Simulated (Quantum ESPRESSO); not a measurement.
# Cd K-edge XANES of CdAg (Pm-3m), part 3 of 3

What does one-electron theory with a core hole give for the Cd K edge of CdAg (Pm-3m)?

Quantum ESPRESSO 7.5; X-ray absorption near-edge structure, plane-wave PAW PBEsol, one-electron final states by a Lanczos continued fraction.

So far. Step 3 (Spectrum without a core hole, Cd atom 1): Main maxima below 30 eV (height): 12.4 eV (1.21) and 28.1 eV (1.23). A K edge sees empty p states on the absorber. Step 7 (Spectrum with XCH, Cd atom 1): Main maxima below 30 eV (height): 9.8 eV (1.15) and 26.5 eV (1.10). 

### 9. Supercell with FCH, Cd atom 1

Level of this step: plane-wave PAW DFT, PBEsol, scalar-relativistic, self-consistent field (Quantum ESPRESSO).

The holes are 5.8 Å apart. The excited electron is left out and a uniform background balances the charge.

Changed against the first core-hole run: core hole to FCH.

scf.in

```
&control
   calculation='scf', prefix='x', pseudo_dir='../pp', outdir='tmp', tprnfor=.true.
/
&system
   ibrav=0, nat=8, ntyp=3, nbnd=57
   ecutwfc=45, ecutrho=560
   occupations='smearing', smearing='mv', degauss=0.015
   tot_charge=1
/
&electrons
   conv_thr=8.0e-08, electron_maxstep=120
   mixing_beta=0.5
/
ATOMIC_SPECIES
Cd0 1.0 Cd.pbesol-n-kjpaw-1sch.UPF
Cd 1.0 Cd.pbesol-n-kjpaw.UPF
Ag 1.0 Ag.pbesol-n-kjpaw.UPF
CELL_PARAMETERS angstrom
  3.33000000 3.33000000 3.33000000
  -3.33000000 3.33000000 -3.33000000
  -3.33000000 3.33000000 3.33000000
ATOMIC_POSITIONS crystal
Cd0  0.50000000 0.00000000 0.00000000
Cd   0.00000000 0.50000000 0.00000000
Cd   0.50000000 0.50000000 0.50000000
Cd   0.00000000 0.00000000 0.50000000
Ag   0.00000000 0.00000000 0.00000000
Ag   0.50000000 0.50000000 0.00000000
Ag   0.00000000 0.50000000 0.50000000
Ag   0.50000000 0.00000000 0.50000000
K_POINTS automatic
6 6 6 0 0 0
```

The run is started by

```console
$ OMP_NUM_THREADS=1 mpirun --oversubscribe --bind-to none -np 4 pw.x -nk 4 -in scf.in > scf.out
```

Log:

```text
     [... banner and references ...]
[banner, memory and clock lines left out]
using ibrav=0 with symmetry is DISCOURAGED, use correct ibrav instead

     G-vector sticks info

     bravais-lattice index     =            0
     lattice parameter (alat)  =      10.8994  a.u.
     unit-cell volume          =     996.7570 (a.u.)^3
     number of atoms/cell      =            8
     number of atomic types    =            3
     number of electrons       =        92.00
     number of Kohn-Sham states=           57
     kinetic-energy cutoff     =      45.0000  Ry
     charge density cutoff     =     560.0000  Ry
     scf convergence threshold =      8.0E-08
     mixing beta               =       0.5000
     number of iterations used =            8  plain     mixing
     Exchange-correlation= SLA  PW   PSX  PSC
                           (   1   4  10   8   0   0   0)

     celldm(1)=  10.899429  celldm(2)=   0.000000  celldm(3)=   0.000000
     celldm(4)=   0.000000  celldm(5)=   0.000000  celldm(6)=   0.000000

     crystal axes: (cart. coord. in units of alat)
               a(1) = (   0.577350   0.577350   0.577350 )
               a(2) = (  -0.577350   0.577350  -0.577350 )
               a(3) = (  -0.577350   0.577350   0.577350 )

     reciprocal axes: (cart. coord. in units 2 pi/alat)
               b(1) = (  0.866025  0.866025  0.000000 )
               b(2) = ( -0.000000  0.866025 -0.866025 )
               b(3) = ( -0.866025 -0.000000  0.866025 )

     PseudoPot. #1 for Cd:     Pseudo is Projector augmented-wave + core cor, Zval = 13.0

     PseudoPot. #2 for Cd:     Pseudo is Projector augmented-wave + core cor, Zval = 12.0

[...]
ethr =  1.46E-10,  avg # of iterations =  4.4

     End of self-consistent calculation

          k = 0.0000 0.0000 0.0000 (  5089 PWs)   bands (ev):

    -1.8120  -1.8120  -1.8120  -1.7567  -1.7567   3.7205   3.8234   3.8234
     3.8234   3.8578   3.8578   4.0953   4.1509   4.1509   4.1509   4.3776
     4.3776   4.3776   4.4824   4.4824   4.8818   6.7960   6.9878   6.9878
     7.8028   7.8028   8.0347   8.0347   8.0347   8.4530   8.4530   8.4530
     8.6510   8.6510   8.6510   8.7254   8.7254   8.7254   8.9740   8.9740
     8.9740  11.0020  11.0020  11.0020  11.6514  11.6514  11.6514  13.2216
    14.4464  14.4464  14.6936  14.6936  14.6936  17.8099  17.8099  17.8099
    22.2714

     [... bands of 15 further k-points ...]

     the Fermi energy is    12.7769 ev

!    total energy              =   -2896.70855633 Ry
     total all-electron energy =    -85276.276264 Ry
     estimated scf accuracy    <          4.9E-09 Ry
     smearing contrib. (-TS)   =      -0.00031432 Ry
     internal energy E=F+TS    =   -2896.70824201 Ry

     The total energy is F=E-TS. E is the sum of the following terms:
     one-electron contribution =     -52.40375635 Ry
     hartree contribution      =     142.48128055 Ry
     xc contribution           =    -179.06507238 Ry
     ewald contribution        =    -626.42139912 Ry
     one-center paw contrib.   =   -2181.29929471 Ry

     convergence has been achieved in  10 iterations

     Forces acting on atoms (cartesian axes, Ry/au):

     atom    1 type  1   force =    -0.00000000    0.00000000    0.00000000
     atom    2 type  2   force =    -0.00000000   -0.00000000    0.00000000
     atom    3 type  2   force =     0.00000000   -0.00000000    0.00000000
[...]
atom    7 type  3   force =    -0.00000000    0.00000000    0.00000000
     atom    8 type  3   force =     0.00000000   -0.00000000    0.00000000

     Total force =     0.000000     Total SCF correction =     0.000000

     XML data file, charge density, pseudopotentials, collected wavefunctions
```

Run time: 36 s. Hardware: 4 MPI ranks of Intel Xeon 6975P-C (Granite Rapids), shared host; peak memory 0.36 GiB.

Energy with the hole: -1160242.846 eV, cores included.

### 10. Spectrum with FCH, Cd atom 1

Changed against the first core-hole run: core hole to FCH.

xspectra.in

```
&input_xspectra
   calculation='xanes_dipole', edge='K'
   prefix='x', outdir='tmp', xiabs=1, xe0=12.7769
   xonly_plot=.false., x_save_file='xanes.sav'
   xniter=3000, xcheck_conv=20, xerror=0.005
   xcoordcrys=.false., xepsilon(1)=1, xepsilon(2)=0, xepsilon(3)=0
/
&plot
   xnepoint=501, xemin=-10, xemax=70, terminator=.true., cut_occ_states=.true.
   xgamma=0.4
/
&pseudos
   filecore='../Cd.wfc'
/
&cut_occ
   cut_desmooth=0.1, cut_stepl=0.05, cut_stepu=0.05, cut_ierror=1e-5
/
5 5 5 0 0 0
```

The run is started by

```console
$ OMP_NUM_THREADS=1 mpirun --oversubscribe --bind-to none -np 4 xspectra.x -nk 4 -in xspectra.in > xspectra.out
```

Log:

```text
     [... banner and references ...]
Reading input_file

     calculation: xanes_dipole

     xepsilon  [cartesian coordinates]:   1.000000   0.000000   0.000000

     xonly_plot: FALSE
        => complete calculation: Lanczos + spectrum plot

     filecore (core-wavefunction file): ../Cd.wfc

     main plot parameters:
        cut_occ_states: TRUE
        gamma_mode:  constant
        -> using xgamma [eV]:  0.40
        xemin [eV]: -10.00
        xemax [eV]:  70.00
        xnepoint:  501
        xe0 [eV]:  12.776900 (energy zero read in input file)

[...]
x_save_file name:
     ->  xanes.sav
     x_save_file version:  2

     ... End STEP 1 ...

     ... Begin STEP 2 ...

     The spectrum is calculated using the following parameters:
        xe0 [eV]:   12.7769
        the occupied states are elimintate from the spectrum
        xemin [eV]: -10.00
        xemax [eV]:  70.00
        xnepoint:  501
        constant broadening parameter [eV]:    0.400
        Core level energy [eV]: -0.2671E+05
         (from electron binding energy of neutral atoms in X-ray data booklet)

     Cross-section successfully written in xanes.dat

     ... End STEP 2 ...

                                END JOB XSpectra
```

Run time: 54 s. Hardware: 4 MPI ranks; peak memory 0.31 GiB; 3.6 min of CPU time.

```csv
E (eV),first run,this run
-2.0,0.36,0.36
-1.0,0.44,0.43
0.0,0.53,0.53
1.0,0.63,0.63
2.0,0.74,0.73
3.0,0.85,0.83
4.0,0.95,0.93
5.0,1.03,1.01
6.0,1.08,1.08
7.0,1.12,1.12
8.0,1.14,1.14
9.0,1.15,1.15
10.0,1.15,1.16
11.0,1.15,1.15
12.0,1.13,1.14
13.0,1.09,1.11
14.0,1.05,1.07
15.0,1.01,1.03
16.0,0.99,1.00
17.0,0.98,0.98
18.0,0.99,0.98
19.0,1.00,0.99
20.0,1.01,1.01
21.0,1.02,1.02
22.0,1.04,1.03
23.0,1.05,1.05
24.0,1.07,1.07
25.0,1.09,1.09
26.0,1.10,1.10
27.0,1.10,1.10
28.0,1.09,1.09
29.0,1.08,1.09
30.0,1.07,1.07
31.0,1.06,1.06
32.0,1.06,1.06
```

The scaled spectrum changes by 1 % r.m.s. The highest intensity below 24 eV goes from 9.8 eV (1.15) to 10.2 eV (1.16).

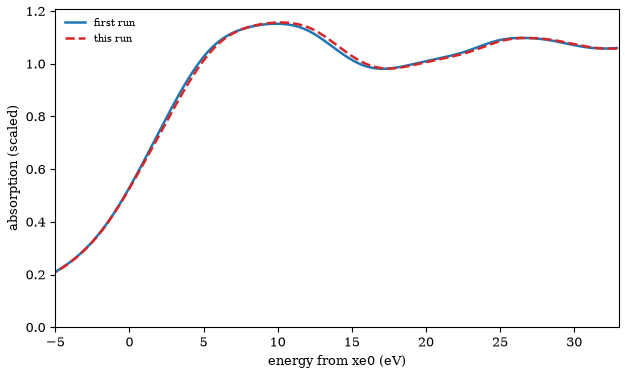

The effect of the change (core hole to FCH).

The photon energy of the zero moves by -0.13 eV.

### 11. Cell without a hole, the energy reference

The cell and mesh change for the next run, so it gets a reference energy of its own.

scf.in

```
&control
   calculation='scf', prefix='x', pseudo_dir='../pp', outdir='tmp', tprnfor=.true.
/
&system
   ibrav=0, nat=2, ntyp=2, nbnd=16
   ecutwfc=45, ecutrho=560
   occupations='smearing', smearing='mv', degauss=0.015
/
&electrons
   conv_thr=2.0e-08, electron_maxstep=120
   mixing_beta=0.5
/
ATOMIC_SPECIES
Cd 1.0 Cd.pbesol-n-kjpaw.UPF
Ag 1.0 Ag.pbesol-n-kjpaw.UPF
CELL_PARAMETERS angstrom
  3.33000000 0.00000000 0.00000000
  0.00000000 3.33000000 0.00000000
  0.00000000 0.00000000 3.33000000
ATOMIC_POSITIONS crystal
Cd   0.50000000 0.50000000 0.50000000
Ag   0.00000000 0.00000000 0.00000000
K_POINTS automatic
8 8 8 0 0 0
```

The run is started by

```console
$ OMP_NUM_THREADS=1 mpirun --oversubscribe --bind-to none -np 4 pw.x -nk 4 -in scf.in > scf.out
```

Log:

```text
     [... banner and references ...]
[banner, memory and clock lines left out]
using ibrav=0 with symmetry is DISCOURAGED, use correct ibrav instead

     G-vector sticks info

     bravais-lattice index     =            0
     lattice parameter (alat)  =       6.2928  a.u.
     unit-cell volume          =     249.1892 (a.u.)^3
     number of atoms/cell      =            2
     number of atomic types    =            2
[...]
ewald contribution        =    -153.12686983 Ry
     one-center paw contrib.   =    -553.04902903 Ry

     convergence has been achieved in   8 iterations

     Forces acting on atoms (cartesian axes, Ry/au):

     atom    1 type  1   force =     0.00000000    0.00000000    0.00000000
     atom    2 type  2   force =     0.00000000    0.00000000    0.00000000

     Total force =     0.000000     Total SCF correction =     0.000000

     XML data file, charge density, pseudopotentials, collected wavefunctions
[key lines of the parts left out:]
!    total energy              =    -726.84172525 Ry
the Fermi energy is    12.5199 ev
```

Run time: 5.4 s. Hardware: 4 MPI ranks; peak memory 0.11 GiB; 21 s of CPU time.

### 12. Cell with XCH, Cd atom 1

A smaller cell brings the holes closer; here they are 3.3 Å apart.

Changed against the first core-hole run: supercell atoms from 8 to 2.

scf.in, as its differences from that of step 11:

```diff
@@ -13,3 +13,3 @@
 ATOMIC_SPECIES
-Cd 1.0 Cd.pbesol-n-kjpaw.UPF
+Cd0 1.0 Cd.pbesol-n-kjpaw-1sch.UPF
 Ag 1.0 Ag.pbesol-n-kjpaw.UPF
@@ -20,3 +20,3 @@
 ATOMIC_POSITIONS crystal
-Cd   0.50000000 0.50000000 0.50000000
+Cd0  0.50000000 0.50000000 0.50000000
 Ag   0.00000000 0.00000000 0.00000000
```

Log:

```text
     [... banner and references ...]
[banner, memory and clock lines left out]
using ibrav=0 with symmetry is DISCOURAGED, use correct ibrav instead

     G-vector sticks info

     bravais-lattice index     =            0
     lattice parameter (alat)  =       6.2928  a.u.
     unit-cell volume          =     249.1892 (a.u.)^3
     number of atoms/cell      =            2
     number of atomic types    =            2
[...]
ewald contribution        =    -167.20251140 Ry
     one-center paw contrib.   =    -522.30905789 Ry

     convergence has been achieved in   9 iterations

     Forces acting on atoms (cartesian axes, Ry/au):

     atom    1 type  1   force =     0.00000000    0.00000000    0.00000000
     atom    2 type  2   force =     0.00000000    0.00000000    0.00000000

     Total force =     0.000000     Total SCF correction =     0.000000

     XML data file, charge density, pseudopotentials, collected wavefunctions
[key lines of the parts left out:]
!    total energy              =    -715.22165260 Ry
the Fermi energy is    14.3283 ev
```

Run time: 5.8 s. Hardware: 4 MPI ranks; peak memory 0.11 GiB.

### 13. Spectrum with XCH, Cd atom 1

Changed against the first core-hole run: supercell atoms from 8 to 2.

xspectra.in, as its differences from that of step 10:

```diff
@@ -2,3 +2,3 @@
    calculation='xanes_dipole', edge='K'
-   prefix='x', outdir='tmp', xiabs=1, xe0=12.7769
+   prefix='x', outdir='tmp', xiabs=1, xe0=14.3283
    xonly_plot=.false., x_save_file='xanes.sav'
@@ -17,2 +17,2 @@
 /
-5 5 5 0 0 0
+7 7 7 0 0 0
```

The run is started by

```console
$ OMP_NUM_THREADS=1 mpirun --oversubscribe --bind-to none -np 4 xspectra.x -nk 4 -in xspectra.in > xspectra.out
```

Log:

```text
     [... banner and references ...]
Reading input_file

     calculation: xanes_dipole

     xepsilon  [cartesian coordinates]:   1.000000   0.000000   0.000000

     xonly_plot: FALSE
        => complete calculation: Lanczos + spectrum plot

     filecore (core-wavefunction file): ../Cd.wfc

     main plot parameters:
        cut_occ_states: TRUE
        gamma_mode:  constant
        -> using xgamma [eV]:  0.40
        xemin [eV]: -10.00
        xemax [eV]:  70.00
        xnepoint:  501
        xe0 [eV]:  14.328300 (energy zero read in input file)

[...]
x_save_file name:
     ->  xanes.sav
     x_save_file version:  2

     ... End STEP 1 ...

     ... Begin STEP 2 ...

     The spectrum is calculated using the following parameters:
        xe0 [eV]:   14.3283
        the occupied states are elimintate from the spectrum
        xemin [eV]: -10.00
        xemax [eV]:  70.00
        xnepoint:  501
        constant broadening parameter [eV]:    0.400
        Core level energy [eV]: -0.2671E+05
         (from electron binding energy of neutral atoms in X-ray data booklet)

     Cross-section successfully written in xanes.dat

     ... End STEP 2 ...

                                END JOB XSpectra
```

It took 11 s on 4 MPI ranks; peak memory 0.1 GiB; 44 s of CPU time.

These settings depart from the first run's and aren't meant as converged.

The scaled spectrum changes by 3 % r.m.s. The highest intensity below 24 eV goes from 9.8 eV (1.15) to 8.6 eV (1.11).

```csv
E (eV),first run,this run
-2.0,0.36,0.37
-0.5,0.48,0.50
1.0,0.63,0.67
2.5,0.80,0.84
4.0,0.95,0.98
5.5,1.06,1.07
7.0,1.12,1.11
8.5,1.14,1.11
10.0,1.15,1.11
11.5,1.14,1.10
13.0,1.09,1.05
14.5,1.03,1.02
16.0,0.99,1.00
17.5,0.98,1.00
19.0,1.00,1.01
20.5,1.02,1.03
22.0,1.04,1.05
23.5,1.06,1.07
25.0,1.09,1.08
26.5,1.10,1.07
28.0,1.09,1.05
29.5,1.08,1.03
31.0,1.06,1.03
```

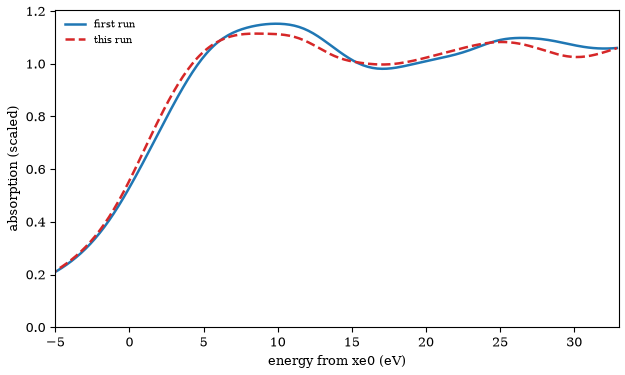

This run beside the first core-hole run.

### 14. With and without the hole

Both curves are counted from their own zero, so only the shift of weight within the empty states shows.

```csv
E (eV),no hole,XCH
-2.0,0.30,0.36
-1.0,0.36,0.44
0.0,0.44,0.53
1.0,0.52,0.63
2.0,0.61,0.74
3.0,0.70,0.85
4.0,0.79,0.95
5.0,0.89,1.03
6.0,0.97,1.08
7.0,1.04,1.12
8.0,1.09,1.14
9.0,1.14,1.15
10.0,1.17,1.15
11.0,1.19,1.15
12.0,1.21,1.13
13.0,1.21,1.09
14.0,1.18,1.05
15.0,1.15,1.01
16.0,1.11,0.99
17.0,1.09,0.98
18.0,1.09,0.99
19.0,1.09,1.00
20.0,1.10,1.01
21.0,1.11,1.02
22.0,1.12,1.04
23.0,1.14,1.05
24.0,1.16,1.07
25.0,1.19,1.09
26.0,1.21,1.10
27.0,1.22,1.10
28.0,1.23,1.09
29.0,1.22,1.08
30.0,1.21,1.07
31.0,1.20,1.06
32.0,1.18,1.06
```

With each curve scaled to its own mean, the area from −2 to 6 eV with the hole is 5.9 against 4.9, and the centre of weight from −1 to 20 eV moves by -0.6 eV: the hole pulls the absorber's empty states down.

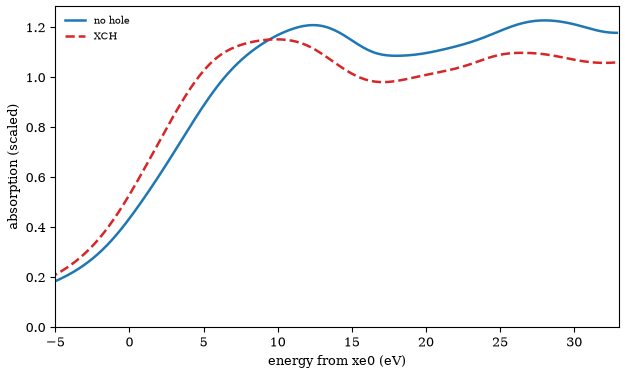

The Cd K edge with and without the core hole, each from its own zero; the highest intensity below 24 eV lies at 9.8 eV with the hole.

### 15. Runs not followed above

These runs aren't followed: redraws of a spectrum that repeat one shown, runs with a planted fault or a state judged unsound, or a program's part that gave no sound spectrum.

| program | step | status | elapsed |
| --- | --- | --- | --- |
| Quantum ESPRESSO | no core hole, redrawn | converged | 3.4 s |
| Quantum ESPRESSO | spectrum with XCH, redrawn | converged | 2 s |

### 16. Outcome

```
absorber and edge             : Cd K, atom 1 of the ground-state input (counted from 1)
surroundings                  : 8 Ag at 2.88 Å and 6 Cd at 3.33 Å (cube and octahedron, as in bcc, site symmetry m-3m)
highest intensity below 24 eV : 9.8 eV above the zero, height 1.15
```

What this shows: The Cd K edge of atom 1, with 8 Ag at 2.88 Å and 6 Cd at 3.33 Å (cube and octahedron, as in bcc, site symmetry m-3m), has its highest intensity of the first 24 eV at 9.8 eV above the zero, 1.2 times the mean level of the first 20 eV (Lorentzian half width 3.64 eV (not a setting of the program: the run's 0.4 eV curve was folded afterwards with a further Lorentzian)). With each curve scaled to its own mean, the area from −2 to 6 eV with the hole is 5.9 against 4.9, and the centre of weight from −1 to 20 eV moves by -0.6 eV: the hole pulls the absorber's empty states down. Changing the core hole to FCH alters the shape by 1 % r.m.s., so the result is insensitive to this choice. A cell with holes 3.3 Å apart changes the curve by 3 % r.m.s. (2 % after the best shift). The holes are only 5.8 Å apart, so the shape is probably not converged with cell size; no larger cell was run here. The structure is a published determination, not relaxed.

[Banner, clock and machine lines of the logs are left out without a mark of their own.]

[Logs are printed without paths, hosts, clocks, repeated set-up lines and the standing remarks that a program may print on its own settings, such as how far it seeks lower states.]

[Hosts, paths, dates, database ids (printed as entryN), source tags and the programs' standing remarks are cut or masked in the printed files.]

[Lists of maxima count a maximum above −3 eV only where it reaches 4 % of the highest in the window and stands out from its surroundings by 2 % of it (1.5 % where it reaches 55 %); shoulders and weaker maxima are passed over, and of the rest the first, up to two pre-edge ones and the few strongest are named.]
